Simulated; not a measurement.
## NaPt: single-point calculation

NaPt (2 atoms in the cell), computed with DFT LDA, scalar-relativistic, plane waves, PAW, no spin polarisation.

The structure derives from a Materials Project entry.

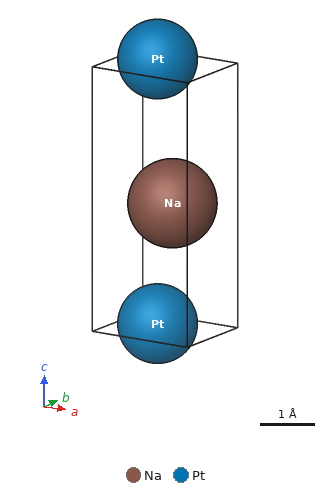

**Figure 1.** The structure as given in the input (spheres-only view of the cell of the calculation, seen slightly off an axis).

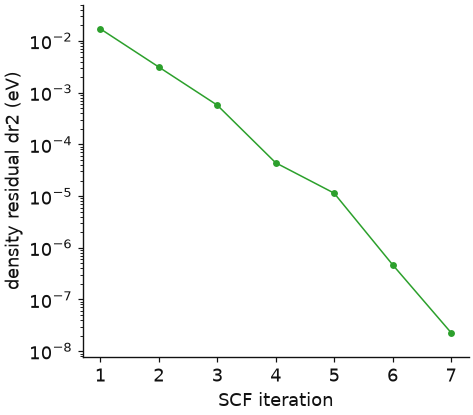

**Figure 2.** Convergence of the self-consistent field: density residual dr2 against the SCF iteration. The residual falls at every step.

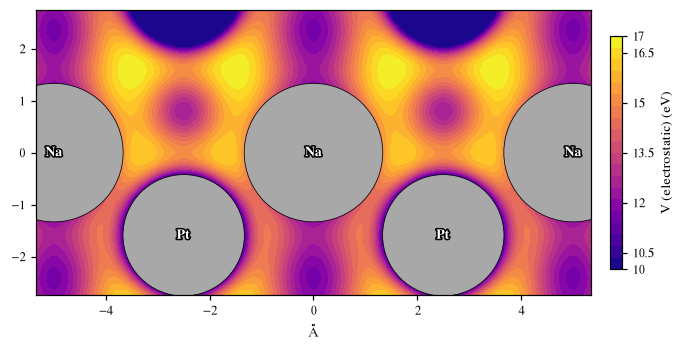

**Figure 3.** Electrostatic potential energy of an electron on the (110) plane of the conventional cell. Grey discs, where drawn, cover atomic cores. The section cuts through Na and Pt sites. Outside the cores the potential energy rises away from the atoms and is highest about 1.9 Å from the nearest atoms; outside the discs it spans about 6 eV, and its zero is arbitrary. In a PAW calculation such maps are meaningful between the atoms, not at the nuclei.

The input that produced these results follows, with the program's output.

## Input file
```yaml
crystal:
  lattice:
    - [2.7561515952, 0.0, 0.0]
    - [-1.3780757976, 2.3868972981, 0.0]
    - [0.0, 0.0, 4.9961]
  atoms:
    - { symbol: Na, position: [0.6666666667, 0.3333333333, 0.5] }
    - { symbol: Pt, position: [0.3333333333, 0.6666666667, 0.0] }
basis:
  ecutwfc: 520.0
kpoints:
  mp_grid: { grid: [18, 18, 10] }
hamiltonian:
  xc: lda
  pseudopotentials: { kind: paw }
scf:
  occupations: { method: gaussian, width: 0.15 }
output:
  forces: true
  stress: true
  eigenvalues: true
  write_density: true
  write_potential: true
  elf: true
  volumetric_format: npy
```

Command:
```bash
dft run input.yaml --threads 1 --pin off --max-ram 2048MiB --backend cpu --events-out ev --progress --plain --runs-dir out
```

## The program's output
```
Engine: dft, aarch64-unknown-linux-gnu
Pseudopotentials: kind: paw
Pseudopotential: Na, paw, valence charge 9, recommended cutoff 420 eV (normal), Na.paw
Pseudopotential: Pt, paw, valence charge 18, recommended cutoff 420 eV (normal), Pt.paw
Functional definition: SPW92
  exchange = slater_x
  correlation = pw_c
Crystal: 2 atoms, lattice volume = 32.868 Å³
Basis set: ecut = 520 eV, 883 PW (Γ)
Bands: 18, of which v1, the nominal top of the filled ones, is band 14 counted from 1 (13 counted from 0)
Symmetry: 12 space group operations
Space group: P-6m2 (ITA 187), of the structure as read, at distance tolerance 3.2e-5 Å
k-points: 222 of 3240 (time reversal used)
Non-local potential: Na, projectors of the file, l = 0: 3, l = 1: 2, l = 2: 1
Non-local potential: Pt, projectors of the file, l = 0: 3, l = 1: 2, l = 2: 2, l = 3: 1
PAW form: soft (Blöchl's): semilocal exchange-correlation on the pseudo side does not see the compensation charge
PAW frozen core: Na, regenerated for the run's functional, and the local potential with it (the file was generated under x = pbe(κ = 0.804, μ = 0.2195149727645171), c = pbe(β = 0.06672455060314922))
PAW frozen core: Pt, regenerated for the run's functional, and the local potential with it (the file was generated under x = pbe(κ = 0.804, μ = 0.2195149727645171), c = pbe(β = 0.06672455060314922))
PAW one-centre angular grid: Na, 110 points (default); XC on 64 Gauss nodes
PAW one-centre angular grid: Pt, 590 points (default); XC on 64 Gauss nodes
Initial density: superposition of atomic densities (neutral atoms: chi_scale 0, normalization atom), corrected by the library's trained network
Initial wavefunctions: pseudopotential atomic-orbital guess
Functional: x = slater, c = lda
SCF iter   1: F=—  HF=-13711.939994 eV  |F-HF|=—  |Δ(HF+E_count)|=         —  Δρ=1.06e-2  dr2=1.72e-2  ethr=1.77e-3  ⟨swp⟩=5.0  Hψ=17140  notcnv=0
preconditioner: auto → Kerker (q_TF=auto, 2.640 Å⁻¹)  [metal: Δε(μ)=0.019 eV  Ē_g=17.390 eV  σ=0.150 eV  W_gap=0.07  n_scr=10 (ndim 8)  ℏωp=26.7 eV  f_vac=0.000  D(μ)=0.93/eV (n_scr^D=2)]
SCF iter   2: F=—  HF=-13711.933563 eV  |F-HF|=—  |Δ(HF+E_count)|=   6.43e-3  Δρ=4.41e-3  dr2=3.14e-3  ethr=6.38e-5  ⟨swp⟩=2.0  Hψ=6814  notcnv=0
SCF iter   3: F=—  HF=-13711.932673 eV  |F-HF|=—  |Δ(HF+E_count)|=   8.90e-4  Δρ=1.32e-3  dr2=5.75e-4  ethr=1.16e-5  ⟨swp⟩=2.0  Hψ=4435  notcnv=0
SCF iter   4: F=—  HF=-13711.932503 eV  |F-HF|=—  |Δ(HF+E_count)|=   1.70e-4  Δρ=3.48e-4  dr2=4.41e-5  ethr=2.13e-6  ⟨swp⟩=1.4  Hψ=3996  notcnv=0
SCF iter   5: F=—  HF=-13711.932493 eV  |F-HF|=—  |Δ(HF+E_count)|=   9.63e-6  Δρ=1.39e-4  dr2=1.14e-5  ethr=1.63e-7  ⟨swp⟩=2.1  Hψ=5230  notcnv=0
SCF iter   6: F=—  HF=-13711.932491 eV  |F-HF|=—  |Δ(HF+E_count)|=   2.06e-6  Δρ=3.52e-5  dr2=4.72e-7  ethr=4.23e-8  ⟨swp⟩=1.2  Hψ=3989  notcnv=0
SCF iter   7: F=-13711.932491 eV  HF=-13711.932491 eV  |F-HF|=3.69e-9  |Δ(HF+E_count)|=   5.77e-9  Δρ=7.72e-6  dr2=2.29e-8  ethr=3.70e-10  ⟨swp⟩=9.2  Hψ=24803  notcnv=0
SCF 1 converged in 7 iterations: F = -13711.932491 eV  dr2 = 2.29e-8
  Residual-converged pass: ⟨swp⟩=1.0  Hψ=4885  notcnv=0  max |occ|·‖R‖ = 7.0e-9 eV (tolerance 1.0e-8 eV)  dr2=2.29e-8  dr2_onsite=1.43e-9  max |Δocc| = 5.4e-11
  greatest PAW one-centre occupation: 1.000 electrons in one spin orbital (limit 2), on the Pt atom at site 1 (counted from 0), in its partial waves of l = 0
SCF converged after 7 iterations
Free energy (F): -13711.932491 eV
Harris-Foulkes:  -13711.932491 eV  (|F-HF|=3.69e-9)
Internal energy: -13711.922051 eV  (E = F + TS)
E sigma→0 (E₀):  -13711.927271 eV
Entropy (-TS):   -0.010440 eV (-5.220 meV/atom)
Fermi energy:    13.372331 eV
--- Per-component energies (eV) ---
  E_band       = -435.875088
  E_kinetic    = 760.164094
  E_local      = -3172.375459  (includes V_loc(G=0)·N_el)
  E_nonlocal   = 323.791026
  E_hartree    = 1170.618832
  E_xc         = -299.107493
  E_vxc        = -353.116815  (∫ρ·V_xc dr)
  E_paw        = -9422.344377  (= ΣΔE_a)
  E_vpaw       = -335.578407  (= ΣTr[D̂ρ^β])
  E_aug_tail   = 0.000108  (compensation charges beyond the density's cutoff)
  E_ewald      = -3073.273541
  E_core_change = 0.604760  (= ΣΔE_core)
  E_smearing   = -0.010440  (= −TS)
  E_closure    = -0.000000  (closes the sum)
  Σ components = -13711.932491   (vs F -13711.932491, Δ=0.00e0)
--- Forces (eV/Å), atoms counted from 1 ---
  atom   1  Na     0.00000000    -0.00000000    -0.00000000
  atom   2  Pt    -0.00000000     0.00000000    -0.00000000
  max |Σ_I F_I| component: 9.25e-18 eV/Å
--- Stress (GPa, compression-positive) ---
       -1.537509      -0.000000      -0.000000
       -0.000000      -1.537509       0.000000
       -0.000000       0.000000      -6.715343
  P = ⅓ Tr σ = -3.2635 GPa (-32.635 kbar)
--- Band table (eV; the first three rows and the last of 222) ---
  k-point 0: bands = ["-84.8479", "-38.8604", "-38.8604", "-38.8336", "-38.7637", "-11.2501", "-11.1824", "-11.1824", "5.3330", "8.7003", "10.2829", "10.2829", "12.6285", "12.6285", "13.2816", "16.4172", "29.1240", "29.7754"]
  k-point 1: bands = ["-84.8479", "-38.8604", "-38.8604", "-38.8372", "-38.7601", "-11.2510", "-11.1824", "-11.1824", "5.3641", "8.7360", "10.2828", "10.2828", "12.6280", "12.6280", "12.8918", "16.8773", "28.9712", "29.2576"]
  k-point 2: bands = ["-84.8479", "-38.8604", "-38.8604", "-38.8453", "-38.7519", "-11.2534", "-11.1825", "-11.1825", "5.4475", "8.8496", "10.2824", "10.2824", "12.0960", "12.6265", "12.6265", "17.8727", "27.8258", "29.2324"]
  k-point 221: bands = ["-84.8206", "-39.1312", "-39.1307", "-38.7595", "-38.7079", "-11.4962", "-11.4941", "-11.1543", "9.9935", "9.9978", "10.0089", "10.0095", "11.3276", "17.3213", "17.9315", "19.3613", "19.8427", "20.4796"]
```

## Results in brief

| quantity | value |
| --- | --- |
| outcome | converged |
| space group (tolerance 0.01 Å) | P-6m2 (187) |
| electrons treated | 27 |
| free energy | −13711.9325 eV |
| Fermi energy | 13.372 eV |
| gap on the k-point mesh | none (metallic) |
| pressure | −3.26 GPa |
| largest force (length of the vector) | under 0.001 eV/Å |
| hardware | 1 thread of Arm Neoverse N1, 98 GiB of memory available, shared host |
| wall time | 35 s |
| peak memory | 0.43 GiB |

## Remarks

Spin–orbit coupling is left out, which matters for Pt.
